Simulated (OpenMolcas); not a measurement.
Run report: Ag⁺, multiconfigurational calculation

Ag⁺. Computed at this level: state-averaged XMS-CASPT2, IPEA shift 0.5, sigma2 shift 0.4 hartree, closed shells 3d 4s 4p correlated, active space 10 electrons in the shells 4d 5s, basis ANO-R1, X2C scalar Hamiltonian, spin-orbit coupling by RASSI with atomic mean-field integrals (OpenMolcas).

### The input
```
&GATEWAY
Coord
1

Ag 0.0 0.0 0.0
Basis=ANO-R1
Group=XYZ
NoMove
AngMom=0.0 0.0 0.0
AMFI
&SEWARD
&RASSCF
FileOrb=start.orb
Symmetry=1
Spin=3
nActEl=10 0 0
Inactive=9 9
Ras2=6 0
CIRoot=5 5 1
SDav=15
CIMx=300
Iter=120 100
PrWF=0.3
OrbListing=Nothing
MaxOrb=0
Atom
>>> COPY $Project.JobIph JOB001
&RASSCF
FileOrb=start.orb
Symmetry=1
Spin=1
nActEl=10 0 0
Inactive=9 9
Ras2=6 0
CIRoot=21 21 1
SDav=21
CIMx=300
Iter=120 100
PrWF=0.3
OrbListing=Nothing
MaxOrb=0
Atom
CIOnly
>>> COPY $Project.JobIph JOB002
&RASSI
NrOfJobIphs=2 5 6
1 2 3 4 5
1 2 3 4 5 6
IphNames
JOB001
JOB002
EJob
SpinOrbit
DIPRint=1.0
SOCoupling=1000.0
Subsets=2
MEES
Property=10
'ANGMOM' 1 'ANGMOM' 2 'ANGMOM' 3 'MLTPL  1' 1 'MLTPL  1' 2 'MLTPL  1' 3
'AMFI' 1 'AMFI' 2 'AMFI' 3 'MLTPL  2' 6
SOProperty=3
'ANGMOM' 1 'ANGMOM' 2 'ANGMOM' 3
>>> COPY JOB001 $Project.JobIph
&CASPT2
XMultistate=5 1 2 3 4 5
Frozen=3 6
IPEA=0.5
Sig2=0.4
MaxIter=60
WThr=0.0 0.3 0.05
PrWF=0.5
NoMix
>>> COPY JOB002 $Project.JobIph
&CASPT2
XMultistate=6 1 2 3 4 5 6
Frozen=3 6
IPEA=0.5
Sig2=0.4
MaxIter=60
WThr=0.0 0.3 0.05
PrWF=0.5
NoMix
```

The file start.orb holds starting orbitals from an earlier step. A driver script formed the levels outside the program, from RASSI's spin-orbit matrix and the CASPT2 energies (for multi-state variants, the effective Hamiltonian), averaged over the components of each term or state. The log and the time are those of the CASPT2 step.

Hardware: 1 CPU thread, shared host.

Run as:
```bash
OMP_NUM_THREADS=1 MOLCAS_MEM=2252 MOLCAS_PROJECT=a pymolcas a.inp > a.log  # once for each step of the input, in one work folder
```

### Log (extracts)
```
--- CASPT2 ---
Orbital specifications:
      -----------------------

      Symmetry species                           1   2
                                                ag  au
      Frozen orbitals                            3   6
      Inactive orbitals                          6   3
      Active orbitals                            6   0
      Secondary orbitals                         6  10
      Deleted orbitals                           0   0
      Number of basis functions                 21  19
Type of calculation                        XMS-CASPT2
      Fock operator                              state-average
      IPEA shift                                 0.50
      Real shift                                 0.00
      Imaginary shift                            0.00
      Sigma^2 regularizer                        0.40
      The input orbitals will be transformed to quasi-canonical
      The input states will be rotated to diagonalize the Fock operator
Reference energy:       -5312.4638144571
      E2 (Non-variational):      -0.3984296822
      Shift correction:          -0.0000001349
      E2 (Variational):          -0.3984298170
      Total energy:           -5312.8622442742
      Residual norm:              0.0000001197
      Reference weight:           0.92649
      Contributions to the CASPT2 correlation energy
      Active & Virtual Only:         -0.2577451396
      One Inactive Excited:          -0.1012918332
      Two Inactive Excited:          -0.0393927094
Reference energy:       -5312.4638144571
      E2 (Non-variational):      -0.3977042953
      Shift correction:          -0.0000001370
      E2 (Variational):          -0.3977044323
      Total energy:           -5312.8615188895
      Residual norm:              0.0000001196
      Reference weight:           0.92678
      Contributions to the CASPT2 correlation energy
      Active & Virtual Only:         -0.2570867179
      One Inactive Excited:          -0.1012248770
      Two Inactive Excited:          -0.0393927004
::    XMS-CASPT2 Root  1     Total energy:  -5312.86225639
::    XMS-CASPT2 Root  2     Total energy:  -5312.86157213
::    XMS-CASPT2 Root  3     Total energy:  -5312.86142141
::    XMS-CASPT2 Root  4     Total energy:  -5312.86115135
::    XMS-CASPT2 Root  5     Total energy:  -5312.86106809
--- CASPT2 ---
Orbital specifications:
      -----------------------

      Symmetry species                           1   2
                                                ag  au
      Frozen orbitals                            3   6
      Inactive orbitals                          6   3
      Active orbitals                            6   0
      Secondary orbitals                         6  10
      Deleted orbitals                           0   0
      Number of basis functions                 21  19
Type of calculation                        XMS-CASPT2
      Fock operator                              state-average
      IPEA shift                                 0.50
      Real shift                                 0.00
      Imaginary shift                            0.00
      Sigma^2 regularizer                        0.40
      The input orbitals will be transformed to quasi-canonical
      The input states will be rotated to diagonalize the Fock operator
Reference energy:       -5312.5971448726
      E2 (Non-variational):      -0.4659146804
      Shift correction:           0.0000000126
      E2 (Variational):          -0.4659146679
      Total energy:           -5313.0630595405
      Residual norm:              0.0000002142
      Reference weight:           0.90439
      Contributions to the CASPT2 correlation energy
      Active & Virtual Only:         -0.3513904143
      One Inactive Excited:          -0.0812812857
      Two Inactive Excited:          -0.0332429804
Reference energy:       -5312.4413427493
      E2 (Non-variational):      -0.4015445639
      Shift correction:          -0.0000264139
      E2 (Variational):          -0.4015709778
      Total energy:           -5312.8429137270
      Residual norm:              0.0000000498
      Reference weight:           0.92458
      Contributions to the CASPT2 correlation energy
      Active & Virtual Only:         -0.2609445311
      One Inactive Excited:          -0.1010420067
      Two Inactive Excited:          -0.0395580262
::    XMS-CASPT2 Root  1     Total energy:  -5313.06305962
::    XMS-CASPT2 Root  2     Total energy:  -5312.84306130
::    XMS-CASPT2 Root  3     Total energy:  -5312.84280365
::    XMS-CASPT2 Root  4     Total energy:  -5312.84264782
::    XMS-CASPT2 Root  5     Total energy:  -5312.84244656
::    XMS-CASPT2 Root  6     Total energy:  -5312.84222997
```

### Spin-orbit levels, grouped by J and assigned

```csv
Configuration,Level,E (cm⁻¹),LS purity (%),Landé g
4d¹⁰,¹S₀,0,100,–
4d⁹ 5s,³D₃,"42,450",100,1.334
4d⁹ 5s,³D₂,"44,030",80,1.133
4d⁹ 5s,³D₁,"46,910",100,0.499
4d⁹ 5s,¹D₂,"49,470",80,1.034
```

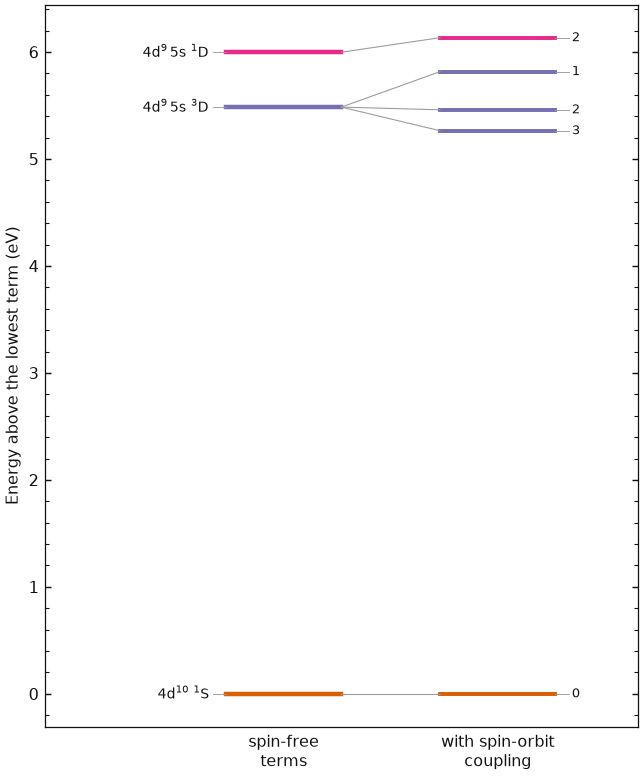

**Figure 1.** Terms of Ag⁺ (silver, Z = 47) without and with spin-orbit coupling; numbers at the right are J. 4d¹⁰ ¹S (at 0) gives the one level J = 0; 4d⁹ 5s ³D (at 5.48 eV) splits over 0.553 eV into J = 3, 2, 1 from the bottom up (inverted); 4d⁹ 5s ¹D (at 6.00 eV) gives the one level J = 2. The ground level lies 0 below the lowest term.

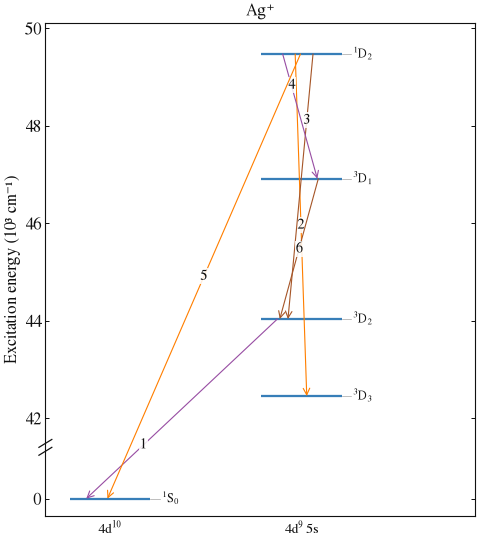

**Figure 2.** Levels of Ag⁺ with 6 numbered transitions. Rates are at computed energies.

| No. | Upper | Lower | Type | λ (vacuum) | A (s⁻¹) |
| --- | --- | --- | --- | --- | --- |
| 1 | 4d⁹ 5s ³D₂ | 4d¹⁰ ¹S₀ | E2 | 227 nm | 12 |
| 2 | 4d⁹ 5s ¹D₂ | 4d⁹ 5s ³D₃ | M1 | 1430 nm | 1.8 |
| 3 | 4d⁹ 5s ¹D₂ | 4d⁹ 5s ³D₂ | M1 | 1840 nm | 0.12 |
| 4 | 4d⁹ 5s ¹D₂ | 4d⁹ 5s ³D₁ | M1 | 3.91 µm | 0.082 |
| 5 | 4d⁹ 5s ¹D₂ | 4d¹⁰ ¹S₀ | E2 | 202 nm | 83 |
| 6 | 4d⁹ 5s ³D₁ | 4d⁹ 5s ³D₂ | M1 | 3.47 µm | 0.77 |

Line 5 has the largest rate; it falls in the ultraviolet region.

### Summary

- outcome: converged; degenerate states are split by up to 261 cm⁻¹
- lowest level: 4d¹⁰ ¹S₀
- first excited level: 4d⁹ 5s ³D₃, 42,455 cm⁻¹ (measured: 39,168)
- energy of the lowest spin-free term: −5313.06306 hartree
- energy of the lowest spin-orbit level: −5313.06306 hartree
- CASPT2 correlation energy: −0.4659 hartree
- largest spread among components of a term: 260.8 cm⁻¹
- lowest reference weight: 0.904
- wall time: 1.3 s

### Remarks

The components of ³D, which symmetry makes degenerate, are split by 261 cm⁻¹ in CASPT2, and those of 1 more by over 50 cm⁻¹. This is an artefact; the levels of such states rest on averages and are uncertain by about as much. Limits: single d shell misplaces d against s configurations; only configurations of the active space are included.
